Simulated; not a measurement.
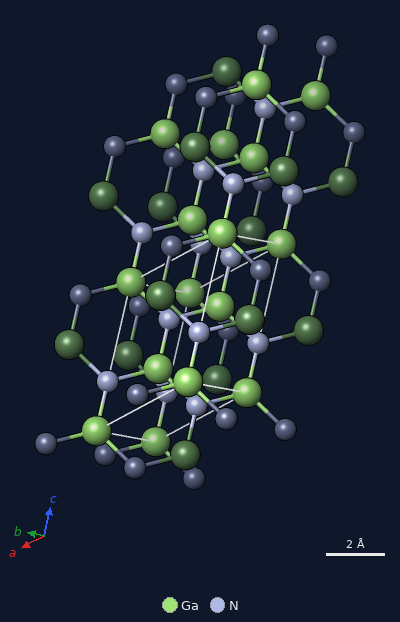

Figure 1. The structure as given in the input (ball-and-stick view of the reduced cell, repeated 1 × 1 × 2, seen at an oblique angle; neighbours outside the cell are drawn fainter).

## Single-point calculation, with input and output: GaN

The run: single-point calculation of GaN (Fmm2, 6 atoms in the cell). Method and program: DFT PBE, scalar-relativistic, plane waves, PAW, no spin polarisation.

The structure derives from a Materials Project entry. It belongs to a series of runs on one base structure; here: band edges sought over the zone.

**The input**
```yaml
crystal:
  lattice:
    - [0.0, 0.0, 5.5407482902]
    - [-4.8541924762, 0.0, 2.7703741451]
    - [0.0, -3.5721008751, 2.7703741451]
  atoms:
    - { symbol: Ga, position: [0.6678125796, 0.6666666667, 0.0] }
    - { symbol: Ga, position: [0.0011459129, 0.0, 0.0] }
    - { symbol: Ga, position: [0.3344792463, 0.3333333333, 0.0] }
    - { symbol: "N", position: [0.3322207437, 0.6666666667, 0.0] }
    - { symbol: "N", position: [0.6655540771, 0.0, 0.0] }
    - { symbol: "N", position: [-0.0011125896, 0.3333333333, 0.0] }
basis:
  ecutwfc: 420
kpoints:
  mp_grid: { grid: [8, 8, 8] }
  band_path: { path: [VBM, CBM], npoints: 2 }
hamiltonian:
  xc: pbe
scf:
  occupations: { method: gaussian, width: 0.02 }
output:
  forces: true
  stress: true
  eigenvalues: true
checkpoint:
  read: start.run
  write: ck
  compress: false
  write_wavefunctions: false
  write_every: 100000
```

Launched with:
```bash
dft run input.yaml --threads 1 --pin off --max-ram 2560MiB --backend cpu --events-out ev --progress --plain --runs-dir out
```

**Output**
```
Engine: dft, x86_64-unknown-linux-gnu
Pseudopotentials: kind: paw
Pseudopotential: Ga, paw, valence charge 13, recommended cutoff 420 eV (normal), Ga.paw
Pseudopotential: N, paw, valence charge 5, recommended cutoff 420 eV (normal), N.paw
Functional definition: PBE
  parameter kappa = 0.804
  parameter beta = 0.06672455060314922
  exchange = pbe_x(kappa = kappa, mu = beta*pi^2/3)
  correlation = pbe_c(beta = beta)
Crystal: 6 atoms, lattice volume = 96.075 Å³
Basis set: ecut = 420 eV, 1891 PW (Γ), exchange–correlation on 80×80×64 points (8 copies of the dense FFT grid, shifted against one another)
Bands: 33, of which v1, the nominal top of the filled ones, is band 27 counted from 1 (26 counted from 0)
Symmetry: 12 space group operations
Space group: Fmm2 (ITA 42), of the structure as read, at distance tolerance 4.6e-5 Å
k-points: 95 of 512 (time reversal used)
Non-local potential: Ga, projectors of the file, l = 0: 2, l = 1: 2, l = 2: 3, l = 3: 1
Non-local potential: N, projectors of the file, l = 0: 2, l = 1: 2, l = 2: 1
PAW form: soft (Blöchl's): semilocal exchange-correlation on the pseudo side does not see the compensation charge
PAW one-centre angular grid: Ga, 590 points (default); XC on 64 Gauss nodes
PAW one-centre angular grid: N, 110 points (default); XC on 64 Gauss nodes
Initial density: read from a saved state, or passed on in memory by an earlier SCF of this step, an earlier step, the calling program or the single point that the run made first
Initial wavefunctions: pseudopotential atomic-orbital guess
Functional: x = pbe(κ = 0.804, μ = 0.2195149727645171), c = pbe(β = 0.06672455060314922)
iter 1 solved again at ethr=1.47e-7 eV; its pass at ethr=3.10e-3 eV (dr2=7.93e-5 eV) is discarded
SCF iter   1: F=—  HF=-12501.693484 eV  |F-HF|=—  |Δ(HF+E_count)|=         —  Δρ=9.07e-7  dr2=2.80e-10  ethr=1.47e-7  ⟨swp⟩=3.0  Hψ=19632  notcnv=0
eigensolver tolerance schedule: the retry pair's looser diagonalisation over-reported the residual by 282840.38 of it (diagonalisation noise at an unbounded share of the residual, at the tolerance the schedule requests for it); recorded, not acted on — ethr = c·dr2/N_el stays at c = 1.0e-1
preconditioner: auto → Resta (q_TF=auto, 2.478 Å⁻¹)  ε∞=4.3  [insulator: Δε(μ)=1.140 eV  Ē_g=15.293 eV  σ=0.020 eV  W_gap=1.00  n_scr=26 (ndim 8)  ℏωp=27.8 eV  f_vac=0.097  D(μ)=0.00/eV (n_scr^D=0)  ε∞_Penn≈4.3]
SCF iter   2: F=-12501.693484 eV  HF=-12501.693484 eV  |F-HF|=1.82e-10  |Δ(HF+E_count)|=   1.73e-7  Δρ=4.37e-7  dr2=1.02e-10  ethr=1.00e-12  ⟨swp⟩=5.7  Hψ=12753  notcnv=0
SCF 1 converged in 2 iterations: F = -12501.693484 eV  dr2 = 1.02e-10
  greatest PAW one-centre occupation: 0.996 electrons in one spin orbital (limit 2), on the Ga atom at site 2 (counted from 0), in its partial waves of l = 2
NSCF: frozen V_eff on 46 k-points
NSCF: frozen V_eff on 46 k-points
NSCF: frozen V_eff on 46 k-points
NSCF: frozen V_eff on 46 k-points
NSCF: frozen V_eff on 1 k-points
NSCF: frozen V_eff on 5 k-points
NSCF: frozen V_eff on 11 k-points
NSCF: frozen V_eff on 11 k-points
NSCF: frozen V_eff on 11 k-points
NSCF: frozen V_eff on 6 k-points
NSCF: frozen V_eff on 7 k-points
NSCF: frozen V_eff on 2 k-points
NSCF: frozen V_eff on 3 k-points
SCF converged after 2 iterations
Free energy (F): -12501.693484 eV
Harris-Foulkes:  -12501.693484 eV  (|F-HF|=1.82e-10)
Internal energy: -12501.693484 eV  (E = F + TS)
E sigma→0 (E₀):  -12501.693484 eV
Fermi energy:    5.957570 eV
--- Per-component energies (eV) ---
  E_band       = -246.145692
  E_kinetic    = 733.525989
  E_local      = -7303.417047  (includes V_loc(G=0)·N_el)
  E_nonlocal   = 1419.019886
  E_hartree    = 3302.610946
  E_xc         = -383.229266
  E_vxc        = -397.591612  (∫ρ·V_xc dr)
  E_paw        = -6355.638610  (= ΣΔE_a)
  E_vpaw       = -1302.905243  (= ΣTr[D̂ρ^β])
  E_aug_tail   = -0.000139  (compensation charges beyond the density's cutoff)
  E_ewald      = -3914.565244
  E_smearing   = -0.000000  (= −TS)
  E_closure    = -0.000000  (closes the sum)
  Σ components = -12501.693484   (vs F -12501.693484, Δ=0.00e0)
--- Forces (eV/Å), atoms counted from 1 ---
  atom   1  Ga    -0.00000000     0.00000000    -0.00056665
  atom   2  Ga    -0.00000000     0.00000000    -0.00056665
  atom   3  Ga    -0.00000000     0.00000000    -0.00056665
  atom   4  N     -0.00000000    -0.00000000     0.00056627
  atom   5  N      0.00000000    -0.00000000     0.00056627
  atom   6  N      0.00000000    -0.00000000     0.00056627
  max |Σ_I F_I| component: 1.16e-6 eV/Å
--- Stress (GPa, compression-positive) ---
       -0.038136      -0.000000      -0.000000
       -0.000000      -0.066939      -0.000000
       -0.000000      -0.000000      -0.051121
  P = ⅓ Tr σ = -0.0521 GPa (-0.521 kbar)
--- Band table (eV; the first three rows and the last of 95) ---
  k-point 0: bands = ["-10.1792", "-9.4262", "-9.4262", "-8.2816", "-8.2783", "-8.2444", "-8.2444", "-8.1411", "-8.1411", "-8.0875", "-8.0875", "-8.0412", "-8.0358", "-7.9855", "-7.9855", "-7.4664", "-5.8180", "-5.8180", "-0.3579", "-0.3579", "0.9447", "0.9447", "3.8131", "4.7873", "4.8525", "4.8525", "4.8529", "6.5277", "9.4536", "9.4536", "12.5014", "12.5014", "14.2634"]
  k-point 1: bands = ["-10.1651", "-9.4286", "-9.4286", "-8.2820", "-8.2780", "-8.2457", "-8.2457", "-8.1397", "-8.1397", "-8.0874", "-8.0874", "-8.0396", "-8.0362", "-7.9855", "-7.9855", "-7.4350", "-5.8220", "-5.8220", "-0.3826", "-0.3826", "0.9176", "0.9176", "3.3128", "4.7748", "4.8571", "4.9348", "4.9348", "6.9897", "9.6018", "9.6018", "12.3939", "12.3939", "13.2003"]
  k-point 2: bands = ["-10.1319", "-9.4343", "-9.4343", "-8.2832", "-8.2775", "-8.2479", "-8.2479", "-8.1370", "-8.1370", "-8.0871", "-8.0871", "-8.0374", "-8.0355", "-7.9854", "-7.9854", "-7.3545", "-5.8318", "-5.8318", "-0.4423", "-0.4423", "0.8698", "0.8698", "2.4325", "4.7435", "4.8659", "5.0865", "5.0865", "7.7859", "9.9718", "9.9718", "12.2511", "12.2770", "12.2770"]
  k-point 94: bands = ["-9.7509", "-9.5766", "-9.5766", "-8.2654", "-8.2352", "-8.2352", "-8.1365", "-8.1365", "-8.1358", "-8.1056", "-8.0546", "-8.0546", "-8.0386", "-8.0212", "-8.0212", "-6.8585", "-6.5367", "-6.5367", "-0.1794", "-0.1794", "1.8327", "2.5166", "2.9588", "2.9588", "3.7109", "4.9197", "4.9197", "9.9381", "9.9381", "10.4432", "10.5876", "11.0517", "11.0517"]
```

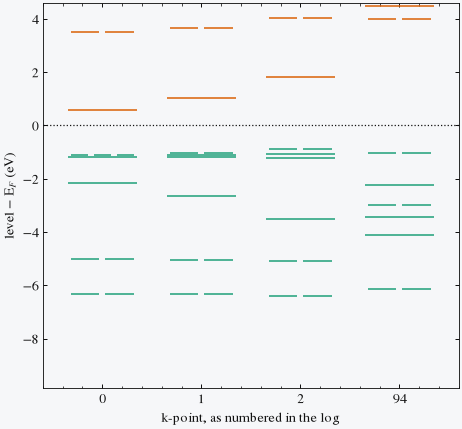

Figure 2. Kohn–Sham levels near the Fermi level (dotted) at the few k-points that the log prints; levels within 0.02 eV of each other stand side by side. Among these points the highest filled and lowest empty levels are 1.44 eV apart; the gap on the full mesh, 1.14 eV, has an edge at a point that isn't printed.

**Summary**

```tsv
quantity	value
outcome	converged
space group (tolerance 0.01 Å)	Fmm2 (42)
electrons treated	54
free energy	−12501.6935 eV
Fermi energy	5.958 eV
gap on the k-point mesh	1.14 eV
gap on the band path	1.14 eV
pressure	−0.05 GPa
largest force (length of the vector)	0.001 eV/Å
hardware	1 thread of Intel Xeon (Granite Rapids), 64 GiB of memory available, shared host
wall time	20 s
peak memory	0.51 GiB
```
